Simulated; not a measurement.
# H_i (antibonding, by C) (+1) in a 108-atom cell of SiC (P6_3mc), part 2 of 2

Wanted: the geometry of H_i (antibonding, by C) at charge +1 in SiC (P6_3mc), and the states that it brings. We take a cell of 108 host atoms with 1 H put in.

Plane-wave PAW DFT, r2SCAN; relaxation and single points of a defect supercell at fixed charge in a uniform background.

So far: Set-up; Relaxation, r2SCAN.

## (3) Single point

Level of this step: plane-wave PAW DFT, r2SCAN; single point of a charged defect supercell on the structure relaxed with r2SCAN; PAW set soft_1.

Defect states can disperse in a cell of this size, so the energy is taken again at a 2×2×2 shifted mesh, on the relaxed structure. This run also reports how far each state near the gap is spread.

The sampling is now a 2×2×2 shifted mesh.

qp1.point/input.yaml

```yaml
crystal:
  checkpoint: "../qp1.relax.run"
  host: checkpoint
total_charge: 1
basis:
  ecutwfc: 500
  xc_grid: 2
hamiltonian:
  xc: r2scan
  pseudopotentials: { kind: paw, paw: { folder: soft_1 } }
kpoints:
  mp_grid: { grid: [2, 2, 2], shift: [0.5, 0.5, 0.5] }
scf:
  occupations: { method: fermi_dirac, width: 0.01 }
  max_iter: 80
output:
  forces: true
  eigenvalues: true
  charged_corrections:
    epsilon: [7.09, 7.09, 7.35]
    static_epsilon: [10.43, 10.43, 10.95]
    defect_position: [0.490717, 0.509283, 0.565909]
  eigenstates: { localisation: true }
  populations: true
  band_densities: [{ bands: [v1, v1] }, { bands: [c1, c1] }]
  write_density: true
  write_potential: true
  volumetric_format: npy
  elf: true
checkpoint:
  read: "../qp1.relax.run"
  write: "../qp1.point.run"
  compress: false
  write_wavefunctions: false
  write_every: 100000
```

The run is started by

```
$ dft run input.yaml --threads 8 --pin off --max-ram 15073MiB --backend cpu --events-out ev --progress --plain --runs-dir out
```

Numbers of over 12 decimals in the logs are rounded to 6 here.

The program printed:

```text
[...]
crystal.checkpoint: the structure is that of <dir>, a `relax` run, at its step 10: its result, under r2scan at a charge of 1 e; 109 atoms read, 0 with a starting moment; crystal.structure_sha256 for this input is
[...]
Crystal: 109 atoms, lattice volume = 1167.076 Å³
Basis set: ecut = 500 eV, 29623 PW (Γ), exchange–correlation on 144×144×240 points (8 copies of the dense FFT grid, shifted against one another)
Bands: 325, of which v1, the nominal top of the filled ones, is band 216 counted from 1 (215 counted from 0)
Symmetry: 1 space group operations
[...]
k-points: 4 of 8 (time reversal used)
[...]
SCF iter   6: F=-48154.366387 eV  HF=-48154.366387 eV  |F-HF|=1.56e-8  |Δ(HF+E_count)|=   2.30e-8  Δρ=2.13e-6  dr2=5.46e-8  dr2_τ=6.29e-9  ethr=2.31e-11  ⟨swp⟩=15.0  Hψ=10224  notcnv=0
SCF 1 converged in 6 iterations: F = -48154.366387 eV  dr2 = 5.46e-8
[...]
SCF converged after 6 iterations
Free energy (F): -48154.366387 eV
[...]
Internal energy: -48154.366387 eV  (E = F + TS)
E sigma→0 (E₀):  -48154.366387 eV
Fermi energy:    10.082299 eV
[...]
--- Forces (eV/Å), atoms counted from 1 ---
  atom   1  Si     0.03881485    -0.02055440     0.02912035
  atom   2  Si    -0.03736190     0.01540828     0.02826883
  [... 12 atoms left out ...]
  atom  15  Si     0.03169052    -0.02191258     0.02324433
  [... 7 atoms left out ...]
  atom  23  C      0.00049202     0.00153216    -0.01477892
  [... 27 atoms left out ...]
  atom  51  Si     0.03348749    -0.01972100     0.03698594
  [... 1 atom left out ...]
  atom  53  Si     0.04531272     0.04336958     0.01853986
  [... 3 atoms left out ...]
  atom  57  C     -0.03645487     0.02004957    -0.03625295
  [... 1 atom left out ...]
  atom  59  C     -0.10126136     0.08381009    -0.01514495
  [... 3 atoms left out ...]
  atom  63  Si     0.03550324    -0.01497579     0.02374192
  [... 7 atoms left out ...]
  atom  71  C     -0.00904738    -0.00529185    -0.01547865
  [... 29 atoms left out ...]
  atom 101  Si     0.00388917    -0.07295851     0.02679411
  [... 7 atoms left out ...]
  atom 109  H      0.02174642    -0.04080724     0.02967422
  max |Σ_I F_I| component: 9.39e-2 eV/Å
[...]
F Makov-Payne    = n/a  (the rows are of the electrons' constant alone; dft place-levels tells what screens the charge)
[...]
--- Band table (eV) ---
[...]
[... further k-points left out ...]
--- Löwdin populations: 109 sites ---
  site symbol       q [e]
     0     Si      2.9549
     1     Si      2.9548
  [... 12 atoms left out ...]
    14     Si      2.9771
  [... 7 atoms left out ...]
    22      C      4.9433
  [... 27 atoms left out ...]
    50     Si      2.9609
  [... 1 atom left out ...]
    52     Si      2.9333
  [... 3 atoms left out ...]
    56      C      4.9430
  [... 1 atom left out ...]
    58      C      4.9103
  [... 3 atoms left out ...]
    62     Si      2.9766
  [... 7 atoms left out ...]
    70      C      4.9439
  [... 29 atoms left out ...]
   100     Si      2.9383
  [... 7 atoms left out ...]
   108      H      0.7328
  spilling = 0.009948 (of n_electrons = 432.000000)
--- Band densities, each state counted as filled ---
  window                                       electrons  max residual (eV)  cut levels
  bands: [v1, v1]                               2.000000             2.2e-9           0
  bands: [c1, c1]                               2.000000             4.2e-4           0
```

Elapsed: 1.7 min, on 8 threads of Arm Neoverse V2, shared host; peak memory 8.4 GiB; 13 min of CPU time.

Under r2SCAN at a 2×2×2 shifted mesh the largest force component on this structure is 0.10 eV/Å, so it isn't at rest in these settings.

States next to the filling edge at the first k-point, on the run's own zero (eigenstates.tsv). The participation number counts the atoms that a state is spread over, of 109; bands count from 0.

```tsv
spin	band	energy (eV)	occupation	participation	largest share on	share
both	210	8.162	2.00	66.9	C72	0.03
both	211	8.238	2.00	67.8	C68	0.03
both	212	8.371	2.00	78.8	C7	0.02
both	213	8.406	2.00	74.3	C24	0.03
both	214	8.481	2.00	67.8	C79	0.03
both	215	8.619	2.00	75.8	C108	0.02
both	216	11.591	0.00	75.2	Si51	0.03
both	217	11.684	0.00	91.4	Si89	0.02
both	218	11.930	0.00	85.2	Si16	0.02
both	219	11.989	0.00	86.2	Si4	0.02
both	220	12.192	0.00	98.5	Si53	0.02
```

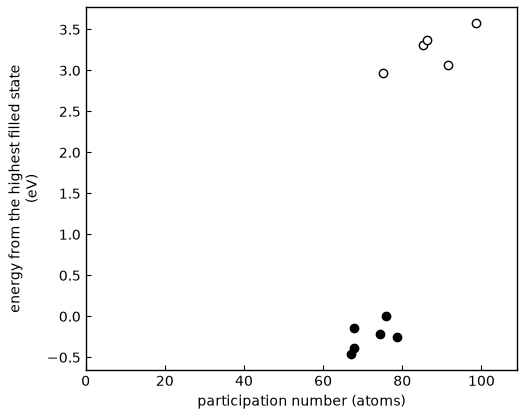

States next to the filling edge at the first k-point: energy against spread. Filled marks are occupied, open marks empty.

Under r2SCAN at the first k-point of a 2×2×2 shifted mesh, the highest filled state is spread over 76 of 109 atoms, and the lowest empty one, 2.97 eV above it, is spread over 75 of 109 atoms.

Löwdin populations of the atoms near the centre, and their excess over far atoms of the same element, which can also hold differences between inequivalent host sites (the log counts sites from 0):

```tsv
atom	distance from the centre (Å)	electrons	excess
H109	0.33	0.733	-
C59	1.08	4.910	-0.034
Si51	1.95	2.961	-0.003
Si101	2.01	2.938	-0.025
Si53	2.02	2.933	-0.030
C57	2.31	4.943	-0.002
C23	2.31	4.943	-0.001
C71	2.31	4.944	-0.001
```

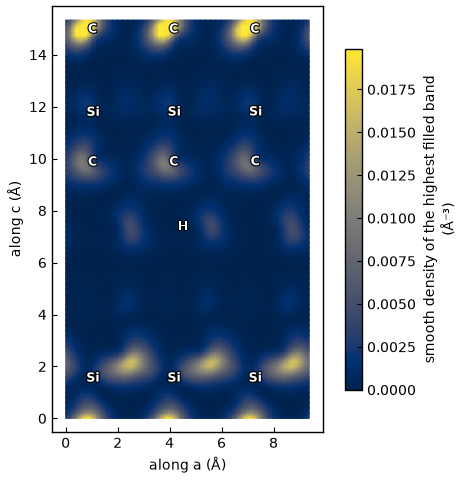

Smooth density of the highest filled band in the ac plane at fractional y = 0.509, through the centre, with atoms of Si and C and H within 0.45 Å of it.

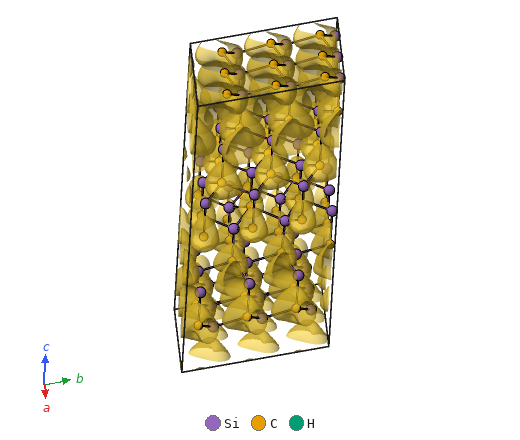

Surface of smooth density of the highest filled band = 0.0027 Å⁻³, which holds about 70 % of the integral of its size. H lies hidden behind other atoms in this view.

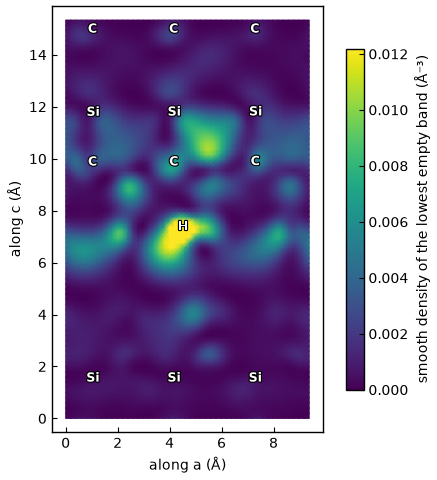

Smooth density of the lowest empty band in the ac plane at fractional y = 0.509, through the centre, with atoms of Si and C and H within 0.45 Å of it.

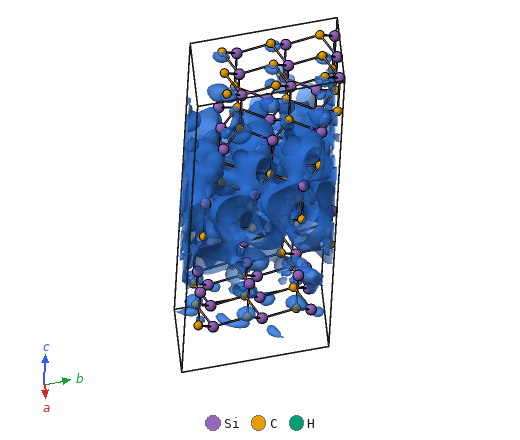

Surface of smooth density of the lowest empty band = 0.002 Å⁻³, which holds about 70 % of the integral of its size. H lies hidden behind other atoms in this view.

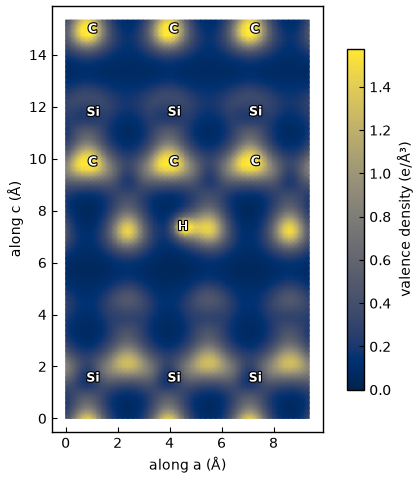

Valence density in the ac plane at fractional y = 0.509, through the centre, with atoms of Si and C and H within 0.45 Å of it. It is the smooth field of the valence electrons, not physical close to the nuclei.

From the caveats of place-levels on the r2SCAN run of this state at a 2×2×2 shifted mesh, each cut to its opening words:

- charge +1: it parts from the run at its places by a charge that spreads by about 3.4 Å along one vector (1.4 Å or more is wide), by its potential at epsilon [7.09, 7.09, [...]

## (4) Outcome

| Quantity | Value |
| --- | --- |
| charge | +1 |
| total moment | none, the run has no spin polarisation |
| energy gained in the first finished relaxation of this state as set up | 3.75 eV, from the start as set up |
| largest displacement from the places given at the start | 0.33 Å |
| neighbours of H109 | C 1.11, Si 1.85, Si 1.90, C 2.20, C 2.25, Si 2.27 Å |
| highest filled state at the first k-point | spread over 76 of 109 atoms |
| lowest empty state at the first k-point | 2.97 eV above it, spread over 75 of 109 atoms |

What this shows: At charge +1 the cell relaxes by 3.75 eV from its start (a figure that depends in part on that start) in its first finished relaxation; after the last one (r2SCAN) atoms stand up to 0.33 Å from the places given at the start; at the first k-point the highest filled state is spread over 76 of 109 atoms and the lowest empty one lies 2.97 eV above it. place-levels (r2SCAN) holds charge +1 at 0 μB, and puts (+1/0) at 1.67 eV above the valence top, with a gap of 2.37 eV. The energy fell by 3.746 eV from the randomly displaced start; against the sites as typed, H109 ends farthest off, by 0.33 Å, once the mean shift is taken out. Against a neutral run at the same places, place-levels reads the difference in charge as wide (3.41 Å where it is widest against the cell, wide from 1.41 Å); the carrier so read can be that of either run. What this leaves open: r2SCAN makes the gap too small and tends to spread out bound carriers; force components of up to 0.10 eV/Å remain in a run at the final settings.

[Logs are printed without paths, hosts, clocks, repeated set-up lines and the standing remarks that a program may print on its own settings, such as how far it seeks lower states.]

[Hosts, paths, dates, database ids (printed as entryN), source tags and the programs' standing remarks are cut or masked in the printed files.]

[A defect's name tells the site on which it was built; relaxed atoms can leave that site.]

[For some hosts the program warned that the k-mesh of the response run may be too coarse for force constants and the static dielectric constant; such warnings are not shown here.]
